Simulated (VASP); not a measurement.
## Y: electronic free energy of the static lattice less the lowest against volume, fitted and tested on a withheld row

System: Y, 2 Y in the cell, space group P6_3/mmc. From the study “A VASP study of Y (SCAN): structure first, properties next”.

Method: SCAN; plane waves and PAW (Y_sv) (VASP 6.6.1). Settings shared by all rows: PAW datasets (Y_sv), PAW release PBE 64, 7×7×4 k-mesh, ENCUT 400 eV, ISMEAR 1, SIGMA 0.2 eV. Spin-orbit coupling is left out; it would split some degenerate bands. The k-sampling is coarse for a metal, so the Fermi level, pressures and the shape of the cell carry errors. All values are for a static lattice at zero temperature.

Each row is one run; the cell is scaled evenly and the fractional positions agree within 0.0002.

The table, with one value held back:

```
volume (Å³/atom)  electronic free energy of the static lattice less the lowest (meV/atom)
          31.122                                                                        ?
          31.784                                                                     8.93
          32.447                                                                     2.51
          33.109                                                                     0.00
          33.771                                                                     0.97
          34.433                                                                     5.07
          35.095                                                                    12.06
```

Q: What electronic free energy of the static lattice less the lowest should the row at volume = 31.122 Å³/atom hold? Fit a suitable law to the other rows.

**Law.** Energy against volume follows the Birch–Murnaghan form, which is a polynomial in the Eulerian strain: third order, a cubic in t = (V/33.109)^(−2/3) − 1. In symbols, E = c0 + c1 t + c2 t² + c3 t³, with electronic free energy of the static lattice less the lowest in meV/atom.

**Fit.** Least squares on 6 rows gives c0 = -0.0060007, c1 = 54.0249, c2 = 9752.24 and c3 = 551.037.

```
volume (Å³/atom)          t  computed     fit  computed − fit
          31.784   0.027602      8.93   8.927           0.003
          32.447   0.013556      2.51   2.520          -0.010
          33.109          0      0.00  -0.006           0.006
          33.771  -0.013111      0.97   0.961           0.009
          34.433  -0.025801      5.07   5.083          -0.013
          35.095  -0.038091     12.06  12.056           0.004
```

The slope vanishes at t = -0.002771, so the minimum lies at V = 33.109 × (1 + t)^(−3/2) = 33.25 Å³/atom. There B = V d²E/dV² = (4/9)(1 + t)² (d²E/dt²) / V = 41.5 GPa.

Shape and fractional positions are held, so this modulus can lie above that of a cell free to relax.

**Prediction.** At volume = 31.122 Å³/atom, t = 0.042123, so the law predicts 19.615 meV/atom. The computed value is 19.72 meV/atom, 0.105 above the prediction. The row lies beyond the fitted rows, so this is an extrapolation. The miss is 13 times the rms residual of the fit, 0.008.

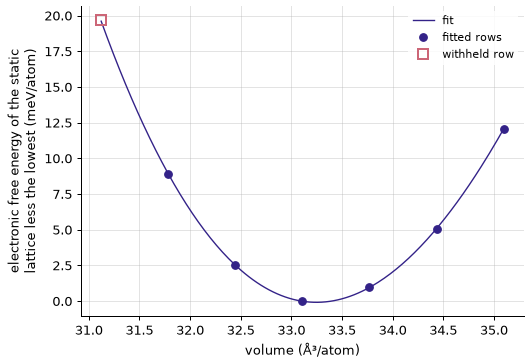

The rows, the fitted law and the withheld row.

Measured cost of this study's runs, whether or not they are used above (VASP, SCF, SCAN, Y, 2 atoms, k-mesh 7×7×4, cutoff 400 eV): 7 runs, 22 to 43 s each, on 2 MPI ranks of Intel Xeon 6975P-C (Granite Rapids), shared host.

[Lines on the potential files, build, host, timing and source positions are cut from VASP's logs without a mark.]

[Logs are printed without paths, hosts, clocks, repeated set-up lines and the standing remarks that a program may print on its own settings, such as how far it seeks lower states.]

[Hosts, paths, dates, database ids (printed as entryN), source tags and the programs' standing remarks are cut or masked in the printed files.]

[A measured line is paired with the nearest computed mode of its activity, which favours agreement.]

[In band tables of VASP the shares of atoms and orbitals are scaled to a sum of 1 inside the atoms' spheres.]
